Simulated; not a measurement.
# How the 5d states of Au change at the (110) surface

A free-standing slab of Au with (110) faces, 8 atomic layers thick. Calculated with the PBEsol functional (a plane-wave cutoff of 420 eV and 10 × 14 × 1 k-points). Curves are smoothed (Gaussian, σ = 0.15 eV).

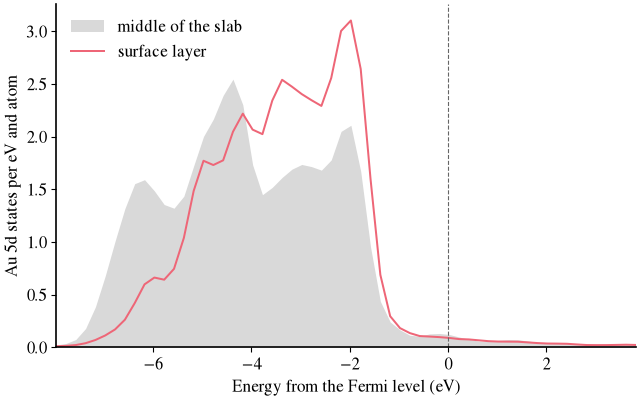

In the range drawn the filled Au 5d states of a surface atom lie at −3.43 eV on average, those of an atom in the middle of the slab at −4.09 eV. At the Fermi level the surface atom has 0.089 Au 5d states per eV, the inner one 0.12. The slab keeps the crystal's own surface cell. The real face rebuilds itself, which changes the states at the Fermi level.

Spin–orbit coupling is left out; it splits the Au 5d level in two, over 1 eV apart. So thin a slab has no true bulk in its middle.

Cost of the run (SCF, states at listed k-points and DOS, PBEsol, Au, 8 atoms, k-mesh 10×14×1, cutoff 420 eV): 24 s of wall time on 8 threads of Arm Neoverse V1, shared host.
